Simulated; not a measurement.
## Single-point calculation, with input and output: GaP

System: GaP (I-4m2, 2 atoms in the cell).
Method: DFT PBE, scalar-relativistic, plane waves, PAW, no spin polarisation.

The structure derives from an entry of the Crystallography Open Database. It belongs to a series of runs on one base structure; here: band edges of the strained film's bulk. Figures and captions count atoms from 1; the log counts them from 0 in places.

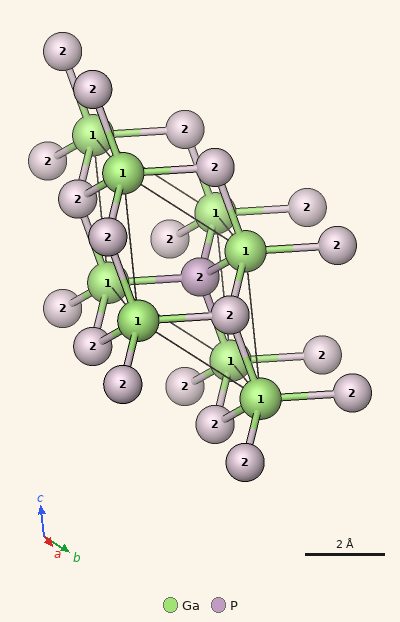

**Figure 1.** The structure as given in the input (ball-and-stick view of the cell of the calculation, seen slightly off an axis; neighbours outside the cell are drawn fainter; atoms are numbered from 1 in the order of the input). Near neighbours in the crystal (not all of them lie inside the picture): Ga has 4 P at 2.38 Å; P has 4 Ga at 2.38 Å.

**Input**
```yaml
crystal:
  lattice:
    - [3.8677060746, 0.0, -1.96493e-05]
    - [0.0, 3.8677060746, -1.96493e-05]
    - [-1.9338671295, -1.9338671295, 2.7687192845]
  atoms:
    - { symbol: Ga, position: [1.3578e-06, -1.3578e-06, 0.0] }
    - { symbol: P, position: [0.2499986422, 0.7500013578, 0.5] }
basis:
  ecutwfc: 420
kpoints:
  mp_grid: { grid: [7, 7, 10] }
  band_path: { path: [VBM, CBM], npoints: 2 }
hamiltonian:
  xc: pbe
scf:
  occupations: { method: gaussian, width: 0.02 }
output:
  forces: true
  stress: true
  eigenvalues: true
```

Machine: 4 threads of Intel Xeon (Granite Rapids), 32 GiB of memory available, shared host.

Run as:
```bash
dft run input.yaml --threads 4 --pin off --max-ram 10240MiB --backend cpu --events-out ev --progress --plain --runs-dir out
```

**Output**
```
Warning: 6 symmetry operations that the atoms keep within the bar at which the run's group was sought (crystal.symmetry.tolerance 1.0e-5, or twice it) were not taken beside the 2 unitary ones that the detection took (of a slab, those that keep its plane). If the more symmetric cell is meant, write the vectors of crystal.lattice to more decimals, or, with the positions in fractional coordinates, give it by lengths and angles (which lays the cell in the standard orientation, to which the deck's other Cartesian keys then refer), with the lengths that are meant to be equal typed equal, the angles likewise, and each angle that the symmetry fixes typed at its exact value (of a frozen-density pass: in the run whose state it reads). The detection then takes those 6 too, where the atoms keep them as a group. The lattice (crystal.lattice as typed, or as saved on a frozen-density pass laid at its state's geometry) misses each of them by more than the tolerance, the farthest off changing a squared length by the fraction 2.9e-5. The run does not impose them: its cell is that one, or, where this deck is also told that its lattice was moved onto its group, that cell laid onto the operations that were taken. If the cell is strained on purpose, what lies past the tolerance is rightly left out.
Engine: dft, x86_64-unknown-linux-gnu
Pseudopotentials: kind: paw
Pseudopotential: Ga, paw, valence charge 13, recommended cutoff 420 eV (normal), Ga.paw
Pseudopotential: P, paw, valence charge 5, recommended cutoff 420 eV (normal), P.paw
Functional definition: PBE
  parameter kappa = 0.804
  parameter beta = 0.06672455060314922
  exchange = pbe_x(kappa = kappa, mu = beta*pi^2/3)
  correlation = pbe_c(beta = beta)
Crystal: 2 atoms, lattice volume = 41.417 Å³
Basis set: ecut = 420 eV, 837 PW (Γ), exchange–correlation on 54×54×54 points (8 copies of the dense FFT grid, shifted against one another)
Bands: 13, of which v1, the nominal top of the filled ones, is band 9 counted from 1 (8 counted from 0)
Symmetry: 2 space group operations
Space group: C2 (ITA 5), of the structure as read, at distance tolerance 3.5e-5 Å
k-points: 144 of 490 (time reversal used)
Non-local potential: Ga, projectors of the file, l = 0: 2, l = 1: 2, l = 2: 3, l = 3: 1
Non-local potential: P, projectors of the file, l = 0: 2, l = 1: 2, l = 2: 2
PAW form: soft (Blöchl's): semilocal exchange-correlation on the pseudo side does not see the compensation charge
PAW one-centre angular grid: Ga, 590 points (default); XC on 64 Gauss nodes
PAW one-centre angular grid: P, 110 points (default); XC on 64 Gauss nodes
Initial density: superposition of atomic densities (neutral atoms: chi_scale 0, normalization atom), corrected by the library's trained network
Initial wavefunctions: pseudopotential atomic-orbital guess
Functional: x = pbe(κ = 0.804, μ = 0.2195149727645171), c = pbe(β = 0.06672455060314922)
SCF iter   1: F=—  HF=-4539.556873 eV  |F-HF|=—  |Δ(HF+E_count)|=         —  Δρ=1.57e-3  dr2=1.41e-3  ethr=1.77e-3  ⟨swp⟩=6.5  Hψ=12833  notcnv=0
preconditioner: auto → none  [insulator: Δε(μ)=1.561 eV  Ē_g=15.412 eV  σ=0.020 eV  W_gap=1.00  n_scr=14 (ndim 8)  ℏωp=24.5 eV  f_vac=0.016  D(μ)=0.00/eV (n_scr^D=0)  ε∞_Penn≈3.5]
SCF iter   2: F=—  HF=-4539.556044 eV  |F-HF|=—  |Δ(HF+E_count)|=   8.29e-4  Δρ=1.20e-3  dr2=4.24e-4  ethr=7.84e-6  ⟨swp⟩=2.5  Hψ=4991  notcnv=0
SCF iter   3: F=—  HF=-4539.555876 eV  |F-HF|=—  |Δ(HF+E_count)|=   1.68e-4  Δρ=3.68e-4  dr2=5.05e-5  ethr=2.36e-6  ⟨swp⟩=2.0  Hψ=3660  notcnv=0
SCF iter   4: F=—  HF=-4539.555923 eV  |F-HF|=—  |Δ(HF+E_count)|=   4.71e-5  Δρ=1.07e-4  dr2=3.55e-6  ethr=2.81e-7  ⟨swp⟩=3.0  Hψ=3200  notcnv=0
SCF iter   5: F=—  HF=-4539.555926 eV  |F-HF|=—  |Δ(HF+E_count)|=   2.99e-6  Δρ=3.13e-5  dr2=3.96e-7  ethr=1.97e-8  ⟨swp⟩=2.0  Hψ=3168  notcnv=0
SCF iter   6: F=-4539.555926 eV  HF=-4539.555926 eV  |F-HF|=2.70e-8  |Δ(HF+E_count)|=   3.92e-7  Δρ=9.44e-6  dr2=2.29e-8  ethr=5.56e-10  ⟨swp⟩=7.0  Hψ=10015  notcnv=0
SCF 1 converged in 6 iterations: F = -4539.555926 eV  dr2 = 2.29e-8
  greatest PAW one-centre occupation: 0.994 electrons in one spin orbital (limit 2), on the Ga atom at site 0 (counted from 0), in its partial waves of l = 2
```

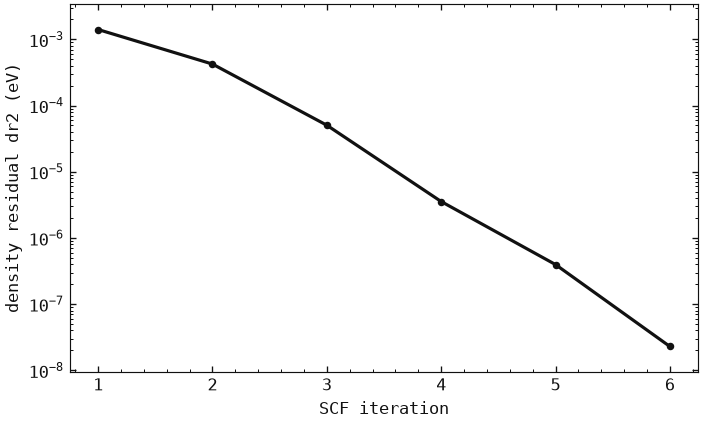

**Figure 2.** Convergence of the self-consistent field: density residual dr2 against the SCF iteration. The residual falls at every step.

```
NSCF: frozen V_eff on 68 k-points
NSCF: frozen V_eff on 68 k-points
NSCF: frozen V_eff on 68 k-points
NSCF: frozen V_eff on 68 k-points
NSCF: frozen V_eff on 68 k-points
NSCF: frozen V_eff on 63 k-points
NSCF: frozen V_eff on 19 k-points
NSCF: frozen V_eff on 59 k-points
NSCF: frozen V_eff on 51 k-points
NSCF: frozen V_eff on 38 k-points
NSCF: frozen V_eff on 28 k-points
NSCF: frozen V_eff on 23 k-points
NSCF: frozen V_eff on 11 k-points
NSCF: frozen V_eff on 31 k-points
NSCF: frozen V_eff on 6 k-points
NSCF: frozen V_eff on 2 k-points
NSCF: frozen V_eff on 14 k-points
NSCF: frozen V_eff on 6 k-points
NSCF: frozen V_eff on 2 k-points
NSCF: frozen V_eff on 14 k-points
NSCF: frozen V_eff on 6 k-points
NSCF: frozen V_eff on 2 k-points
NSCF: frozen V_eff on 3 k-points
SCF converged after 6 iterations
Free energy (F): -4539.555926 eV
Harris-Foulkes:  -4539.555926 eV  (|F-HF|=2.70e-8)
Internal energy: -4539.555926 eV  (E = F + TS)
E sigma→0 (E₀):  -4539.555926 eV
Fermi energy:    7.609312 eV
--- Per-component energies (eV) ---
  E_band       = -62.406392
  E_kinetic    = 185.601794
  E_local      = -2215.714122  (includes V_loc(G=0)·N_el)
  E_nonlocal   = 458.828495
  E_hartree    = 1023.353091
  E_xc         = -130.421430
  E_vxc        = -118.555885  (∫ρ·V_xc dr)
  E_paw        = -2558.508586  (= ΣΔE_a)
  E_vpaw       = -419.266722  (= ΣTr[D̂ρ^β])
  E_aug_tail   = -0.000096  (compensation charges beyond the density's cutoff)
  E_ewald      = -1302.695071
  E_smearing   = -0.000000  (= −TS)
  E_closure    = -0.000000  (closes the sum)
  Σ components = -4539.555926   (vs F -4539.555926, Δ=0.00e0)
--- Forces (eV/Å), atoms counted from 1 ---
  atom   1  Ga    -0.00003244     0.00003244     0.00000000
  atom   2  P      0.00003242    -0.00003242     0.00000000
  max |Σ_I F_I| component: 2.59e-8 eV/Å
--- Stress (GPa, compression-positive) ---
        0.915598       0.000236      -0.000061
        0.000236       0.915598      -0.000061
       -0.000061      -0.000061      -0.062468
  P = ⅓ Tr σ = 0.5896 GPa (5.896 kbar)
--- Band table (eV; the first three rows and the last of 144) ---
  k-point 0: bands = ["-7.6974", "-7.6940", "-7.6940", "-7.6032", "-7.6017", "-5.5222", "6.7533", "6.8230", "6.8230", "8.4388", "10.6825", "10.6825", "10.7097"]
  k-point 1: bands = ["-7.7109", "-7.6885", "-7.6885", "-7.6038", "-7.6013", "-5.3564", "5.6037", "6.3972", "6.3972", "9.4713", "10.3318", "11.2994", "11.2994"]
  k-point 2: bands = ["-7.7416", "-7.6739", "-7.6739", "-7.6107", "-7.5965", "-4.8749", "3.9282", "5.5959", "5.5959", "9.3981", "10.6114", "12.6675", "12.6675"]
  k-point 143: bands = ["-7.8018", "-7.6385", "-7.6381", "-7.6308", "-7.5831", "-2.6307", "0.2102", "3.9847", "4.0088", "8.8643", "8.9992", "16.3799", "16.5283"]
```

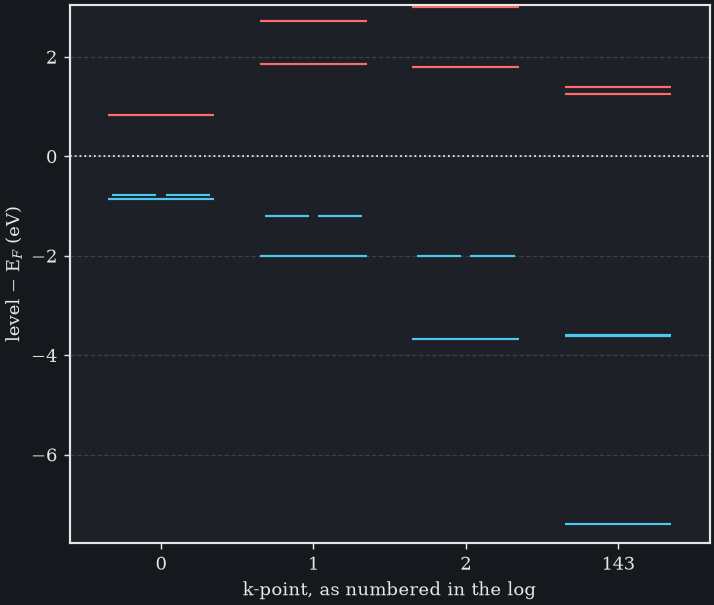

**Figure 3.** Kohn–Sham levels near the Fermi level (dotted) at the few k-points that the log prints; levels within 0.02 eV of each other stand side by side. Among these points the highest filled and lowest empty levels are 1.62 eV apart; the gap on the full mesh, 1.57 eV, has an edge at a point that isn't printed.

**Key numbers**

```tsv
quantity	value
outcome	converged
space group (tolerance 0.01 Å)	I-4m2 (119)
electrons treated	18
free energy	−4539.5559 eV
Fermi energy	7.609 eV
gap on the k-point mesh	1.57 eV
gap on the band path	1.57 eV
pressure	0.59 GPa
largest force (length of the vector)	under 0.001 eV/Å
wall time	3 s (CPU time 11 s)
peak memory	0.46 GiB
```

**Notes**

Warnings of the run: near-symmetries of the structure were not used.
